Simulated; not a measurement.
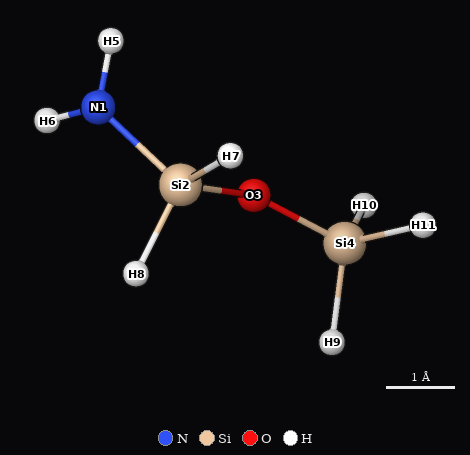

**Figure 1.** The input geometry (ball-and-stick view, seen at a tilt; atoms are numbered from 1 in the order of the input). Bond lengths as drawn: H–N 1.01 Å, H–Si 1.48 to 1.49 Å, N–Si 1.70 Å and O–Si 1.63 to 1.64 Å.

## Si2NH7O: single-point calculation

Si2NH7O, SMILES N[SiH2]O[SiH3], computed with RKS B3LYP-D4/def2-TZVPP.

The geometry is a minimum found at another level. The geometry comes from this level: PBE0-D4/def2-TZVP.

### Input file
```yaml
crystal:
  periodic: [false, false, false]
  atoms:
    - {symbol: N, position_ang: [-0.459750, 2.295232, -0.214046]}
    - {symbol: Si, position_ang: [-0.842094, 0.638186, -0.257912]}
    - {symbol: O, position_ang: [0.410507, -0.352453, 0.113866]}
    - {symbol: Si, position_ang: [0.970387, -1.866626, 0.338491]}
    - {symbol: H, position_ang: [-0.352063, 2.783732, 0.659417]}
    - {symbol: H, position_ang: [0.078456, 2.726724, -0.947072]}
    - {symbol: H, position_ang: [-1.915683, 0.400580, 0.738118]}
    - {symbol: H, position_ang: [-1.276445, 0.316355, -1.639426]}
    - {symbol: H, position_ang: [0.835791, -2.663009, -0.910334]}
    - {symbol: H, position_ang: [2.403176, -1.788498, 0.716899]}
    - {symbol: H, position_ang: [0.213117, -2.547125, 1.422701]}
basis:
  gaussian: {orbitals: def2-TZVPP}
hamiltonian: {xc: {name: B3LYP}, dispersion: d4}
```

### What the program printed
```
Functional definition: B3LYP
  name "B3LYP"
  cite "Stephens, Devlin, Chabalowski & Frisch, J. Phys. Chem. 98, 11623 (1994) doi:10.1021/j100096a001"
  cite "Becke, Phys. Rev. A 38, 3098 (1988) doi:10.1103/PhysRevA.38.3098"
  cite "Lee, Yang & Parr, Phys. Rev. B 37, 785 (1988) doi:10.1103/PhysRevB.37.785"
  cite "Vosko, Wilk & Nusair, Can. J. Phys. 58, 1200 (1980) doi:10.1139/p80-159"
  parameter a0 = 0.2
  parameter ax = 0.72
  parameter ac = 0.81
  exchange = (1 - a0 - ax)*slater_x + ax*b88_x + a0*exact_x
  correlation = (1 - ac)*vwn_rpa_c + ac*lyp_c
1301 factors; their error is unknown
mean field evaluation 1: about -19401.5350 eV, gradient 8.3e1 eV
mean field evaluation 2: about -19377.0716 eV, gradient 1.3e2 eV
mean field evaluation 4: about -19412.8407 eV, gradient 1.0e1 eV
mean field evaluation 8: about -19413.0209 eV, gradient 4.8e-2 eV
mean field -19413.04627851 eV, -713.4162920998 hartree, gradient 7.6e-5 eV, S^2 0.000000; 0 other end points of the search recorded, 0 dependent functions left out
reference -19413.04656877 eV, -713.4163027669 hartree; 25, 25 occupied and 219, 219 virtual orbitals, 1301 factors
Total energy: -19413.38979264 eV, -713.4289160115 hartree
```

### Summary

- outcome: converged
- total energy: −19413.3898 eV
- mean-field energy: −19413.0466 eV
- dispersion energy: −0.3432 eV
- SCF solution under orbital rotations: stable
- hardware: 8 CPU threads, shared host
- wall time: 2.2 s (CPU time 14 s)
- peak memory: 0.48 GiB
